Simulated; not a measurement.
# AlP₃O₉: crystal structure

AlP₃O₉ (space group P2₁/c, No. 14), a = 6.107 Å, b = 15.114 Å, c = 8.217 Å and β = 105.1°. The picture shows the structure after relaxing cell and atoms with r²SCAN.

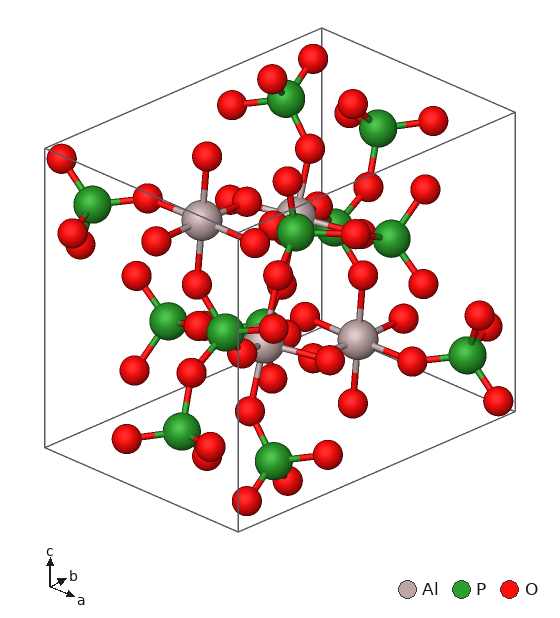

The frame is the conventional cell. Atoms beyond the cell are drawn where they complete the neighbours of those inside.

**By how many O atoms is Al surrounded, and in which shape?** Six O, at the corners of an octahedron, 1.86–1.90 Å away.

**How many O atoms surround each P, and how are they arranged?** Four O, at the corners of a distorted tetrahedron, 1.48–1.60 Å away.

Measured cost: 12 min on 4 threads of Arm Neoverse V1, shared host (cell relaxation, r2SCAN, AlP3O9, 52 atoms, k-mesh 5×2×4, cutoff 500 eV).
